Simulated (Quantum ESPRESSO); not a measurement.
# Neighbours in Rb₃Bi, shell by shell

Rb₃Bi, cubic, space group Fm3̄m (No. 225); a = 9.156 Å. The picture shows the structure after relaxing cell and atoms with PBE in Quantum ESPRESSO.

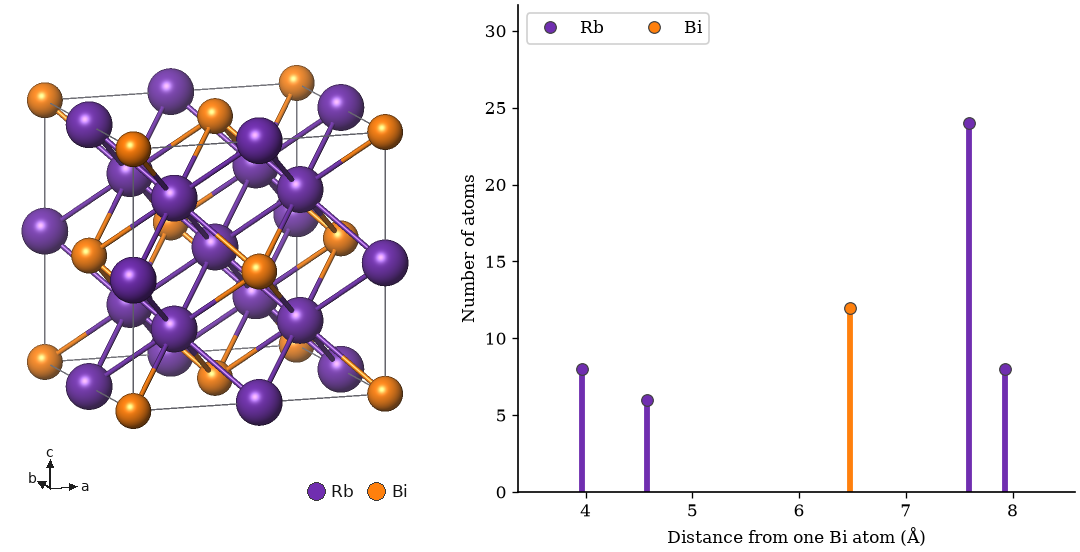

Counting outward from one Bi, the atoms come in shells: 8 Rb at 3.96 Å, 6 Rb at 4.58 Å, 12 Bi at 6.47 Å and 24 Rb at 7.59 Å. A pair distribution function has its peaks at these distances, each broadened by the atoms' motion. The nearest other Bi atoms lie 6.47 Å away, 1.63 times as far as the first shell.

| distance (Å) | element | atoms |
| --- | --- | --- |
| 3.965 | Rb | 8 |
| 4.578 | Rb | 6 |
| 6.474 | Bi | 12 |
| 7.592 | Rb | 24 |
| 7.930 | Rb | 8 |

The run says nothing on whether this crystal structure is the stable one.

Run time: 5 min on 4 MPI ranks of Arm Neoverse V2, shared host (Quantum ESPRESSO's pw.x, cell relaxation, PBE, Rb3Bi, 4 atoms, k-mesh 6×6×6, cutoff 884.4 eV).

[This study's Quantum ESPRESSO runs used version 7.5.]
